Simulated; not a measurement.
# LiH: thermal expansion from first principles

LiH (space group Fm3̄m, No. 225); a = 3.878 Å. Computed with PBE+D3(BJ) phonons in the quasi-harmonic approximation.

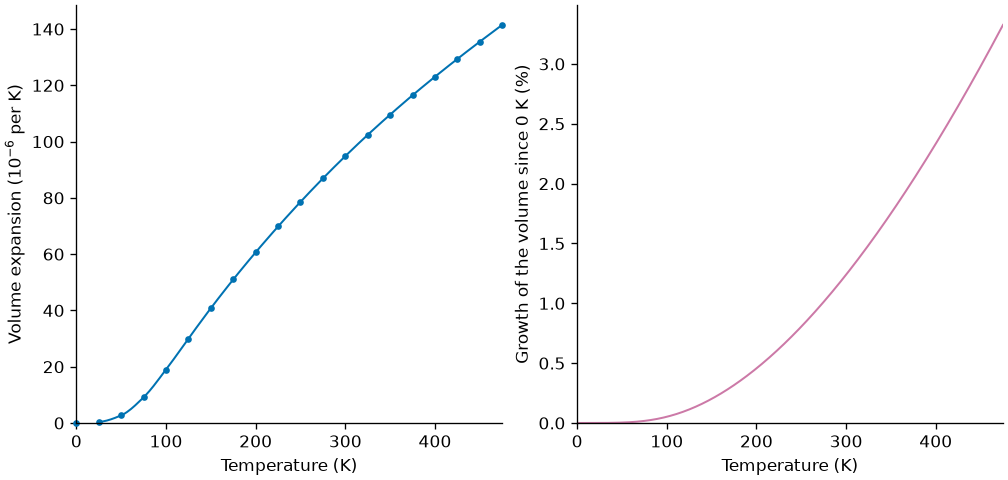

At 300 K the volume grows by 94.8 × 10⁻⁶ per kelvin, which is 31.6 × 10⁻⁶ for a length. From 0 to 475 K the volume grows by 3.33 % in all. These are quasi-harmonic values: phonons at several volumes, no other anharmonic effects.

Measured cost of this study's runs, whether or not they are used above (unnamed code, PBE+D3(BJ), LiH, 2 atoms, k-mesh 12×12×12), all on 4 threads of Arm Neoverse V1, shared host:

| run | cutoff | q-mesh | wall time |
| --- | --- | --- | --- |
| cell relaxation | 420 eV | – | 1.6 s |
| DFPT phonons and thermal expansion | 487.2 eV | 4×4×4 | 3.5 min |
